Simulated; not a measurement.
# The (100) face of rock-salt YN (8-atom slab): surface electronic structure, part 2 of 3

Aim: the bands that angle-resolved photoemission would see on the (100) face of rock-salt YN (8-atom slab), and the vacuum level.

DFT, PBE, plane-wave PAW, default files, scalar-relativistic (the session's first sound run).

So far, gap on the k-mesh (eV): step 2 (the crystal that the slab is cut from) 0.179.

## (4) Layer-resolved bands, DOS and potential

This is the main run. States are solved along the surface zone's path and weighed by where they lie along the normal, since photoemission sees the top layers.

File input.yaml:

```yaml
crystal:
  lattice:
    - [3.4485597718, 0.0, 0.0]
    - [-3.4485597718, 3.4485597718, 0.0]
    - [0.0, 0.0, 21.3155]
  atoms:
    - { symbol: "Y", position: [1.0, 1.0, 0.6694445215] }
    - { symbol: "N", position: [1.0, 0.5, 0.6677132962] }
    - { symbol: "N", position: [1.0, 1.0, 0.55720016] }
    - { symbol: "Y", position: [1.0, 0.5, 0.55720016] }
    - { symbol: "N", position: [1.0, 0.5, 0.44279984] }
    - { symbol: "Y", position: [1.0, 1.0, 0.44279984] }
    - { symbol: "N", position: [1.0, 1.0, 0.3322867038] }
    - { symbol: "Y", position: [1.0, 0.5, 0.3305554785] }
kpoints:
  mp_grid: { grid: [10, 10, 1] }
scf:
  occupations: { method: fermi_dirac, width: 0.02 }
  n_extra_bands: 8
hamiltonian:
  xc: pbe
  pseudopotentials: { kind: paw }
output:
  forces: true
  write_potential: true
  volumetric_format: []
  efg: { contact_densities: true }
  dos:
    projected: true
    de: 0.05
    e_range: [-30, 12]
    method: { smearing: { sigma: 0.12, scheme: gaussian } }
  eigenstates:
    kpoints:
      - [0.5, 0.0, 0.0]
      - [0.45833333, 0.0, 0.0]
      - [0.41666667, 0.0, 0.0]
      - [0.375, 0.0, 0.0]
      - [0.33333333, 0.0, 0.0]
      - [0.29166667, 0.0, 0.0]
      # [... 29 more points ...]
      - [0.05555556, 0.05555556, 0.0]
      - [0.02777778, 0.02777778, 0.0]
    e_range: [-8.0, 6.0]
    unfold:
      supercell_matrix: [[1, 0, 0], [0, 1, 0], [0, 0, 1]]
      layers: { axis: 3, edges: [0.140743, 0.4142, 0.5858, 0.586269, 0.859257] }
```

Command:

```sh
dft run input.yaml --threads 4 --pin off --max-ram 8192MiB --backend cpu --events-out ev --progress --plain --runs-dir out
```

Numbers of over 12 decimals in the logs are rounded to 6 here.

The program printed:

```text
[...]
Crystal: 8 atoms, lattice volume = 253.496 Å³
Basis set: ecut = 420 eV, 4915 PW (Γ), exchange–correlation on 48×72×288 points (8 copies of the dense FFT grid, shifted against one another)
Bands: 40, of which v1, the nominal top of the filled ones, is band 32 counted from 1 (31 counted from 0)
Symmetry: 16 space group operations
[...]
k-points: 21 of 100
[...]
SCF iter   1: F=—  HF=-16942.877904 eV  |F-HF|=—  |Δ(HF+E_count)|=         —  Δρ=1.81e-3  dr2=1.11e-1  ethr=1.77e-3  ⟨swp⟩=13.0  Hψ=4811  notcnv=0  defer=3
[...]
SCF iter   8: F=-16942.864126 eV  HF=-16942.864126 eV  |F-HF|=3.59e-8  |Δ(HF+E_count)|=   5.33e-7  Δρ=4.18e-6  dr2=4.54e-8  ethr=1.56e-10  ⟨swp⟩=22.1  Hψ=7197  notcnv=0
SCF 1 converged in 8 iterations: F = -16942.864126 eV  dr2 = 4.54e-8
[...]
SCF converged after 8 iterations
Free energy (F): -16942.864126 eV
[...]
Internal energy: -16942.864120 eV  (E = F + TS)
E sigma→0 (E₀):  -16942.864123 eV
Entropy (-TS):   -0.000006 eV (-0.001 meV/atom)
Fermi energy:    4.037701 eV
[...]
--- Forces (eV/Å), atoms counted from 1 ---
  atom   1  Y      0.00000000     0.00000000    -0.00465806
  atom   2  N      0.00000000     0.00000000     0.00170474
  atom   3  N      0.00000000     0.00000000     0.34772356
  atom   4  Y      0.00000000     0.00000000    -0.04537314
  atom   5  N      0.00000000     0.00000000    -0.34772356
  atom   6  Y      0.00000000     0.00000000     0.04537314
  atom   7  N      0.00000000     0.00000000    -0.00170474
  atom   8  Y      0.00000000     0.00000000     0.00465806
  max |Σ_I F_I| component: 4.16e-17 eV/Å
[...]
atom   1  Y  V_zz =   +17.487329   η = 0.0000   by run symmetry: allowed
            electrostatic potential = -5709.777103 V   contact ρ = 443892.093201 e/Å³
  atom   2  N  V_zz =    +1.411523   η = 0.0000   by run symmetry: allowed
            electrostatic potential = -511.730864 V   contact ρ = 1416.004735 e/Å³
  atom   3  N  V_zz =    +0.421185   η = 0.0000   by run symmetry: allowed
            electrostatic potential = -511.623692 V   contact ρ = 1415.470088 e/Å³
  atom   4  Y  V_zz =    -2.023692   η = 0.0000   by run symmetry: allowed
            electrostatic potential = -5710.593760 V   contact ρ = 443892.166447 e/Å³
  atom   5  N  V_zz =    +0.421185   η = 0.0000   by run symmetry: allowed
            electrostatic potential = -511.623692 V   contact ρ = 1415.470088 e/Å³
  atom   6  Y  V_zz =    -2.023692   η = 0.0000   by run symmetry: allowed
            electrostatic potential = -5710.593760 V   contact ρ = 443892.166447 e/Å³
  atom   7  N  V_zz =    +1.411523   η = 0.0000   by run symmetry: allowed
            electrostatic potential = -511.730864 V   contact ρ = 1416.004735 e/Å³
  atom   8  Y  V_zz =   +17.487329   η = 0.0000   by run symmetry: allowed
            electrostatic potential = -5709.777103 V   contact ρ = 443892.093201 e/Å³
--- Band table (eV; the first three rows and the last of 21) ---
  k-point 0: bands = [... 28 lower, 3.7105, 3.7105, 3.8853, 3.8853, 4.1762, 4.7427, 5.4915, 5.6975, ... 4 higher]
  k-point 1: bands = [... 28 lower, 3.2938, 3.3797, 3.4677, 3.6034, 4.7690, 5.2408, 5.5970, 5.9681, ... 4 higher]
  k-point 2: bands = [... 28 lower, 2.6279, 2.9041, 2.9347, 3.0086, 5.7881, 5.8863, 6.1444, 6.2083, ... 4 higher]
  k-point 20: bands = [... 28 lower, 3.3274, 3.3274, 3.3701, 3.3701, 4.8837, 4.8837, 6.2891, 6.2891, ... 4 higher]
```

Elapsed: 7.7 s, on 4 threads of Arm Neoverse V2, shared host; peak memory 0.77 GiB; 29 s of CPU time.

Numbers from this step:

```
free energy                                                         : -16942.8641 eV
gap on the k-mesh                                                   : 0.2909 eV
share of occupied states in no projected shell                      : 0.0038 of the occupied states in the window
upper vacuum level less the lowest empty level (Kohn–Sham affinity) : 2.862 eV
```

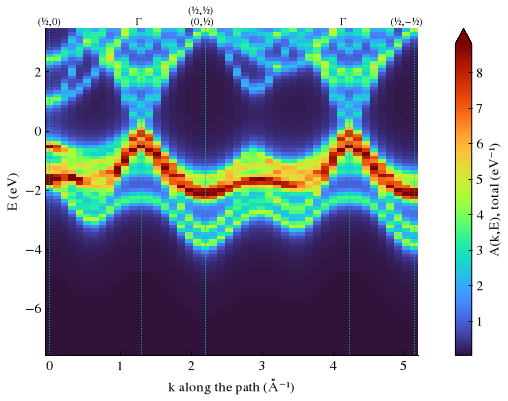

A(k,E), total over k along the path and E. Zero: valence-band maximum.

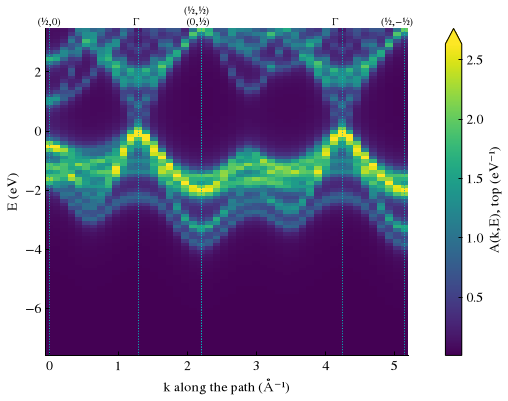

A(k,E), top over k along the path and E. Zero: valence-band maximum.

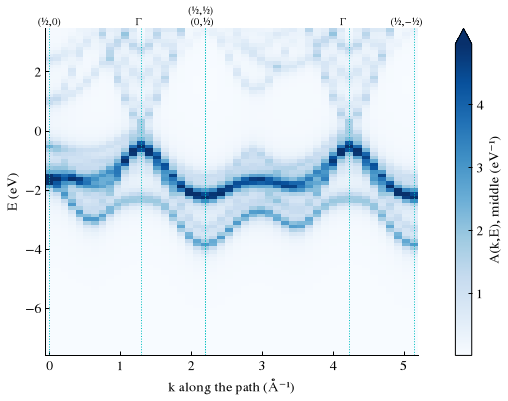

A(k,E), middle over k along the path and E. Zero: valence-band maximum.

Peaks of A(k,E) at the labelled points: for each region the eleven nearest the zero at most, each over 6 % of that point's highest, and the highest may be left out; weight and spread sum the levels within three half widths or 0.3 eV, so near peaks share levels. Peaks of the spectral function, the first 40 of 86 rows:

| point | weight on | E (eV) | A (1/eV) | weight near the peak | rms spread of levels (eV) |
| --- | --- | --- | --- | --- | --- |
| (½,0) | total | -1.63 | 11.4 | 8 | 0.205 |
| (½,0) | total | -1.23 | 6.034 | 6 | 0.19 |
| (½,0) | total | -0.55 | 8.774 | 4 | 0.021 |
| (½,0) | total | 0.99 | 4.44 | 2 | 0 |
| (½,0) | total | 2.41 | 4.363 | 2 | 0 |
| (½,0) | top | -1.63 | 2.236 | 1.928 | 0.229 |
| (½,0) | top | -1.21 | 2.117 | 1.529 | 0.198 |
| (½,0) | top | -0.53 | 3.203 | 1.473 | 0.021 |
| (½,0) | top | 0.99 | 1.533 | 0.691 | 0 |
| (½,0) | top | 2.41 | 1.698 | 0.782 | 0 |
| (½,0) | middle | -1.63 | 6.901 | 4.125 | 0.147 |
| (½,0) | middle | -0.55 | 2.389 | 1.05 | 0.02 |
| (½,0) | middle | 0.99 | 1.364 | 0.614 | 0 |
| (½,0) | middle | 2.41 | 0.962 | 0.434 | 0 |
| Γ | total | -2.27 | 3.507 | 2 | 0.081 |
| Γ | total | -1.37 | 2.982 | 2 | 0.181 |
| Γ | total | -1.01 | 3.539 | 4 | 0.347 |
| Γ | total | -0.53 | 9.687 | 6 | 0.173 |
| Γ | total | -0.15 | 7.773 | 9 | 0.292 |
| Γ | total | 0.85 | 2.794 | 1 | 0 |
| Γ | total | 1.81 | 3.779 | 3 | 0.174 |
| Γ | total | 2.75 | 2.537 | 1 | 0 |
| Γ | total | 3.27 | 2.401 | 1 | 0 |
| Γ | top | -2.23 | 0.857 | 0.455 | 0.078 |
| Γ | top | -1.37 | 1.166 | 0.823 | 0.18 |
| Γ | top | -1.03 | 1.157 | 0.823 | 0.18 |
| Γ | top | -0.51 | 1.457 | 1.378 | 0.164 |
| Γ | top | -0.15 | 3.046 | 2.337 | 0.222 |
| Γ | top | 0.85 | 1.033 | 0.388 | 0 |
| Γ | top | 1.63 | 1.369 | 1.188 | 0.179 |
| Γ | top | 1.81 | 1.401 | 1.188 | 0.179 |
| Γ | top | 1.99 | 1.301 | 1.188 | 0.179 |
| Γ | top | 2.75 | 0.499 | 0.184 | 0 |
| Γ | top | 3.25 | 0.285 | 0.099 | 0 |
| Γ | middle | -2.33 | 1.921 | 1.083 | 0.079 |
| Γ | middle | -0.55 | 6.85 | 3.235 | 0.055 |
| Γ | middle | -0.01 | 1.847 | 1.145 | 0.161 |
| Γ | middle | 0.27 | 1.803 | 1.145 | 0.161 |
| Γ | middle | 0.85 | 0.706 | 0.222 | 0 |
| Γ | middle | 1.81 | 0.822 | 0.431 | 0.119 |

The DOS has structure finer than the step of the table below, so its rows give means over 2 eV, whole bins alone (the curve runs from -23.6 to 3.13 eV). Peaks (eV: height): total -21.6: 24.7, -21.1: 23.3, -20.7: 23.0, -1.7: 14.8; N 2p -3.2: 3.40, -1.7: 10.4; Y 4d -3.2: 1.78, -1.9: 3.91, 2.5: 2.86, 3.0: 3.82; N 2s -11.7: 6.25; Y 5s -12.1: 0.666, -2.7: 0.660, 2.1: 0.643, 2.5: 0.784.

* holds the states left over by the projection beside any projected weight of its own. Table of DOS by E, zero at the valence-band maximum; means over each step; values in states/eV/cell:

| E (eV) | total | N 2p | Y 4d | N 2s | Y 5s | Y 5p* | Y 4p |
| --- | --- | --- | --- | --- | --- | --- | --- |
| -22 | 6.74 | 0.105 | 0.0909 | 0.0945 | 0.0623 | 0 | 6.39 |
| -20 | 5.26 | 0.0646 | 0.0409 | 0.0145 | 0.0154 | 0 | 5.12 |
| -18 | 0 | 0 | 0 | 0 | 0 | 0 | 0 |
| -16 | 0 | 0 | 0 | 0 | 0 | 0 | 0 |
| -14 | 1.9e-4 | 0 | 0 | 1.1e-4 | 7.6e-5 | 3.2e-6 | 0 |
| -12 | 3.99 | 0.00303 | 0.593 | 2.89 | 0.294 | 0.212 | 0 |
| -10 | 0.00962 | 0 | 3.7e-4 | 0.00843 | 1.6e-4 | 6.7e-4 | 0 |
| -8 | 0 | 0 | 0 | 0 | 0 | 0 | 0 |
| -6 | 0 | 0 | 0 | 0 | 0 | 0 | 0 |
| -4 | 1.21 | 0.675 | 0.377 | 0.0108 | 0.129 | 0.0169 | 0 |
| -2 | 9.15 | 6.27 | 2.29 | 0.0560 | 0.283 | 0.254 | 0 |
| 0 | 1.71 | 1.32 | 0.316 | 0.00543 | 0.0111 | 0.0524 | 0 |
| 2 | 2.63 | 0.312 | 1.70 | 0.0366 | 0.349 | 0.234 | 0 |

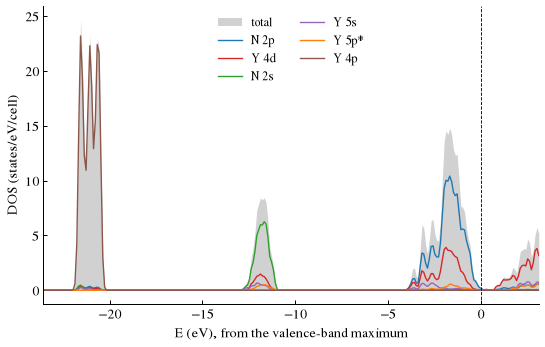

DOS, plotted against E.

Sums over each group's atoms; a table of it gives point samples, which can step over narrow peaks. Table of DOS of the group by E, zero at the valence-band maximum; 7 of 20 lines; values in states/eV:

| E (eV) | layer 1: N 2p | other layers: N 2p | layer 2: N 2p | layer 3: N 2p | layer 2: Y 4d | layer 3: Y 4d | layer 1: Y 4d |
| --- | --- | --- | --- | --- | --- | --- | --- |
| -15.0 | 0 | 0 | 0 | 0 | 0 | 0 | 0 |
| -12.5 | 2.8e-4 | 2.8e-4 | 3.5e-4 | 3.5e-4 | 0.0868 | 0.0868 | 0.0197 |
| -10.0 | 0 | 0 | 0 | 0 | 0 | 0 | 0 |
| -7.5 | 0 | 0 | 0 | 0 | 0 | 0 | 0 |
| -5.0 | 0 | 0 | 0 | 0 | 0 | 0 | 0 |
| -2.5 | 0.874 | 0.874 | 0.924 | 0.924 | 0.328 | 0.328 | 0.318 |
| 0.0 | 0.0858 | 0.0858 | 0.0230 | 0.0230 | 0.00504 | 0.00504 | 0.00424 |
| 2.5 | 0.102 | 0.102 | 0.118 | 0.118 | 0.398 | 0.398 | 0.857 |

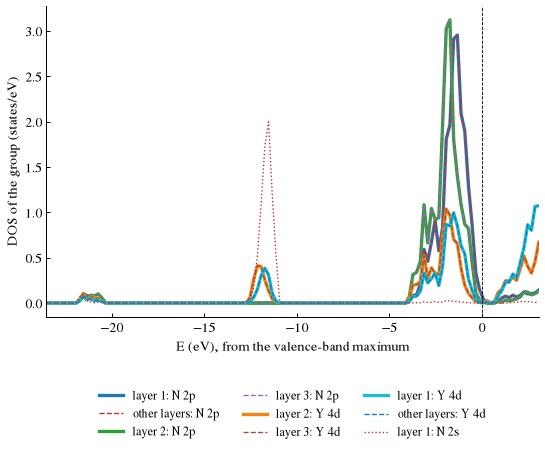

DOS of the group against E.

Simulated valence spectra by photon energy, shown to 13 eV, since a deeper line would dwarf them at some energies; the 100 % can be that line's tail at the edge; this run's widths, added to any smearing of the DOS itself: Gaussian 0.1 eV, Lorentzian 0.1 eV plus 0.03 an eV of depth. Intensity against binding energy, zero at the valence-band maximum; values in % of the maximum within 13 eV:

| binding energy (eV) | 21.2 eV | 40.8 eV | 150 eV | 1486.7 eV | 5414.7 eV |
| --- | --- | --- | --- | --- | --- |
| 0 | 3.79 | 4.52 | 4.20 | 2.01 | 1.64 |
| 2 | 82.8 | 79.7 | 81.7 | 51.3 | 29.5 |
| 4 | 3.69 | 3.29 | 3.72 | 3.76 | 3.66 |
| 6 | 0.302 | 0.425 | 0.654 | 1.34 | 1.93 |
| 8 | 0.125 | 0.358 | 0.857 | 1.90 | 2.73 |
| 10 | 0.0693 | 0.859 | 3.14 | 4.94 | 6.08 |
| 12 | - | 16.9 | 74.0 | 90.6 | 91.4 |

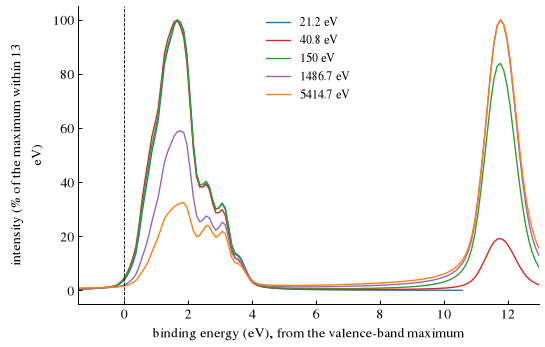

Intensity, plotted against binding energy.

Maxima picked by a test of local sharpness, so broad peaks and shoulders can be missing; peaks within 0.45 eV of a curve's cut are left out. Valence peaks, by row:

| photon energy (eV) | binding energy (eV) | height (% of the maximum within 13 eV) | main shell | its share (%) |
| --- | --- | --- | --- | --- |
| 21.2 | 3.098 | 32.48 | N 2p | 59.98 |
| 21.2 | 2.598 | 39.61 | N 2p | 65.81 |
| 21.2 | 1.698 | 100 | N 2p | 66.83 |
| 40.8 | 21.1 | 75.34 | Y 4p | 96.55 |
| 40.8 | 11.75 | 19.22 | N 2s | 82.52 |
| 40.8 | 3.098 | 29.88 | N 2p | 84.47 |
| 40.8 | 2.598 | 39.23 | N 2p | 87.46 |
| 40.8 | 1.648 | 100 | N 2p | 88.48 |
| 150 | 21.05 | 99.18 | Y 4p | 95.72 |
| 150 | 11.75 | 84.02 | N 2s | 92.38 |
| 150 | 3.098 | 32.07 | N 2p | 69.82 |
| 150 | 2.598 | 40.4 | N 2p | 74.56 |
| 150 | 1.648 | 100 | N 2p | 77.47 |
| 1487 | 21 | 834.8 | Y 4p | 99.48 |
| 1487 | 11.8 | 100 | N 2s | 82.02 |
| 1487 | 3.098 | 25.49 | Y 4d | 70.63 |
| 1487 | 2.598 | 27.68 | Y 4d | 67.55 |
| 1487 | 1.798 | 58.98 | Y 4d | 78.27 |
| 5415 | 21 | 1474 | Y 4p | 99.7 |
| 5415 | 11.8 | 100 | N 2s | 80.32 |
| 5415 | 3.098 | 22.06 | Y 5s | 46.89 |
| 5415 | 2.598 | 24.19 | Y 5s | 47.84 |
| 5415 | 1.848 | 32.48 | Y 4d | 68.22 |

The planar mean, electrostatic potential oscillates, so the rows of the table below give means over windows of 1 Å about each position, cut where the curve ends. Its maxima inside the range that stand out by 2 % of the span (Å: eV): 8.3: -0.0605, 10.7: -0.00773, 13.0: -0.0605. Its minima: 7.1: -16.5, 9.5: -16.6, 11.8: -16.6, 14.2: -16.5.

From the valence-band maximum. The planar mean, electrostatic potential by z; means over each step:

| z (Å) | planar mean, electrostatic potential (eV) |
| --- | --- |
| 0 | 3.15 |
| 1 | 3.15 |
| 2 | 3.15 |
| 3 | 3.15 |
| 4 | 3.11 |
| 5 | 2.79 |
| 6 | -0.777 |
| 7 | -13.6 |
| 8 | -2.82 |
| 9 | -9.83 |
| 10 | -7.96 |
| 11 | -3.47 |
| 12 | -13.3 |
| 13 | -1.73 |
| 14 | -12.3 |
| 15 | -4.85 |
| 16 | 2.41 |
| 17 | 3.07 |
| 18 | 3.14 |
| 19 | 3.15 |
| 20 | 3.15 |
| 21 | 3.15 |

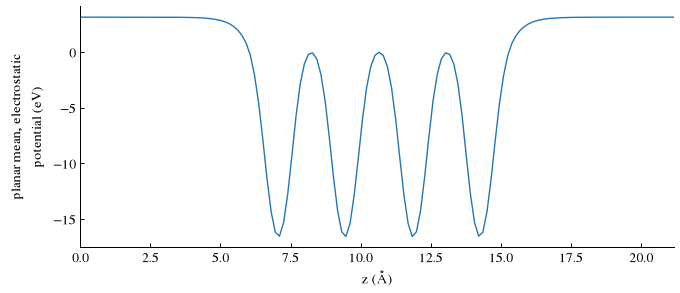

Planar mean, electrostatic potential, plotted against z.

The intensity has structure finer than the step of the table below, so its rows give means over 2.5 eV, whole bins alone (the curve runs from -23.6 to 1.43 eV). Peaks (eV: height): Y L-beta2 -11.87: 23.8, -1.67: 99.9; N K -1.67: 99.9; N K, E along x -1.67: 104; N K, E along y -1.67: 104; N K, E along z -1.47: 111.

Shapes are the site's partial DOS without matrix elements, which overweights lines from ligand s bands. The intensity by emission energy less the core level's binding energy, zero at the valence-band maximum; means over each step; values in % of the unpolarised maximum:

| emission energy less the core level's binding energy (eV) | Y L-beta2 | N K | N K, E along x | N K, E along y | N K, E along z |
| --- | --- | --- | --- | --- | --- |
| -20.0 | 3.07 | 0.790 | 0.826 | 0.826 | 0.718 |
| -17.5 | 1.50 | 0.0604 | 0.0620 | 0.0620 | 0.0571 |
| -15.0 | 3.09 | 0.0422 | 0.0430 | 0.0430 | 0.0407 |
| -12.5 | 16.3 | 0.0723 | 0.0728 | 0.0728 | 0.0715 |
| -10.0 | 8.20 | 0.0856 | 0.0868 | 0.0868 | 0.0833 |
| -7.5 | 4.42 | 0.177 | 0.181 | 0.181 | 0.170 |
| -5.0 | 14.4 | 1.32 | 1.42 | 1.42 | 1.12 |
| -2.5 | 74.2 | 50.7 | 50.9 | 50.9 | 50.5 |
| 0.0 | 36.5 | 20.1 | 20.2 | 20.2 | 19.9 |

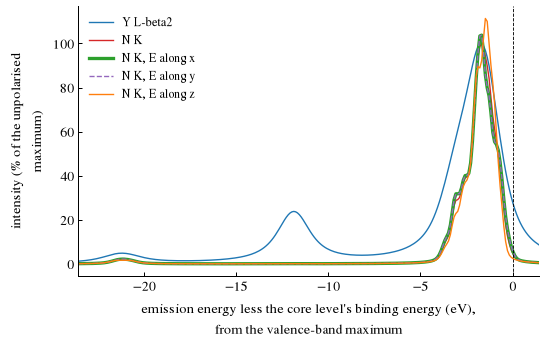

Intensity, plotted against emission energy less the core level's binding energy.

Sums over each group's atoms; left-over states aren't shared out by site. Site centres, by row:

| group | element | shell | occupied states | centre of occupied part (eV) | centre up to the window's top (eV) |
| --- | --- | --- | --- | --- | --- |
| layer 1 | Y | 5s | 0.3996 | -7.108 | -2.218 |
| layer 1 | Y | 4p | 5.794 | -21.32 | -21.32 |
| layer 1 | Y | 4d | 1.774 | -3.9 | -1.247 |
| layer 1 | N | 2s | 1.559 | -11.71 | -11.53 |
| layer 1 | N | 2p | 4.229 | -1.935 | -1.734 |
| layer 2 | N | 2s | 1.518 | -12.11 | -11.88 |
| layer 2 | N | 2p | 4.202 | -2.357 | -2.174 |
| layer 2 | Y | 5s | 0.3947 | -8.688 | -8.29 |
| layer 2 | Y | 4p | 5.716 | -20.83 | -20.83 |
| layer 2 | Y | 4d | 1.875 | -4.568 | -2.437 |
| layer 3 | N | 2s | 1.518 | -12.11 | -11.88 |
| layer 3 | N | 2p | 4.202 | -2.357 | -2.174 |
| layer 3 | Y | 5s | 0.3947 | -8.688 | -8.29 |
| layer 3 | Y | 4p | 5.716 | -20.83 | -20.83 |
| layer 3 | Y | 4d | 1.875 | -4.568 | -2.437 |
| other layers | N | 2s | 1.559 | -11.71 | -11.53 |
| other layers | N | 2p | 4.229 | -1.935 | -1.734 |
| other layers | Y | 5s | 0.3996 | -7.108 | -2.218 |
| other layers | Y | 4p | 5.794 | -21.32 | -21.32 |
| other layers | Y | 4d | 1.774 | -3.9 | -1.247 |

Window up to 3.1 eV. Shell moments, by row:

| element | shell | occupied states an atom | centre of occupied part (eV) | rms width of occupied part (eV) | centre up to the window's top (eV) | rms width up to the window's top (eV) |
| --- | --- | --- | --- | --- | --- | --- |
| Y | 5s | 0.3972 | -7.893 | 6.258 | -4.253 | 7.085 |
| Y | 4p | 5.755 | -21.08 | 0.3908 | -21.08 | 0.3908 |
| Y | 5p* | 0.2675 | -5.675 | 4.973 | -2.743 | 5.603 |
| Y | 4d | 1.825 | -4.244 | 4.962 | -1.809 | 5.088 |
| N | 2s | 1.538 | -11.9 | 2.371 | -11.7 | 2.899 |
| N | 2p | 4.215 | -2.145 | 2.825 | -1.952 | 2.911 |

The spectra weight each projected shell by its atomic cross section (Dirac–Hartree–Slater) and angular factor, for linear light with the analyser at 54.7° from the polarisation. Broadening, on top of any smearing of the DOS itself: a Gaussian of 0.1 eV and a Lorentzian of 0.1 eV plus 0.03 times the binding energy (full widths), Fermi edge at 300 K. Each atom is damped by exp[−depth/(λ cos θ)], θ = 0° from the normal, λ from the universal curve. Curves are cut 10 eV under the photon energy, above any shell that the free atom's threshold puts out of reach, or at the lower edge of the window: 10.6 eV at 21.2 eV, 23.6 eV at 40.8 eV, 23.6 eV at 150 eV, 23.6 eV at 1486.7 eV and 23.6 eV at 5414.7 eV. A star in tables and legends marks shells that hold the states left over by the projection (0.4 % of the filled ones), a stand-in for orbitals that the files don't project on. Dipole terms alone, which is rough above 3 keV; no background, satellites or final-state effects.

How the area divides among the shells (%):

| shell | 21.2 eV | 40.8 eV | 150 eV | 1486.7 eV | 5414.7 eV |
| --- | --- | --- | --- | --- | --- |
| Y 4p | 0.0 | 40.0 | 37.7 | 86.5 | 93.1 |
| Y 4d | 32.6 | 6.9 | 9.3 | 5.4 | 1.6 |
| N 2s | 0.0 | 6.6 | 23.4 | 6.5 | 3.9 |
| N 2p | 67.3 | 46.3 | 29.1 | 0.9 | 0.1 |

(Continued in part 3 of 3.)

[Logs are printed without paths, hosts, clocks, repeated set-up lines and the standing remarks that a program may print on its own settings, such as how far it seeks lower states.]

[Hosts, paths, dates, database ids (printed as entryN), source tags and the programs' standing remarks are cut or masked in the printed files.]

[Maps of the electrostatic potential energy from the program leave out the sawtooth potential of an applied field or a dipole correction, so their vacuum need not be flat; work functions include it.]
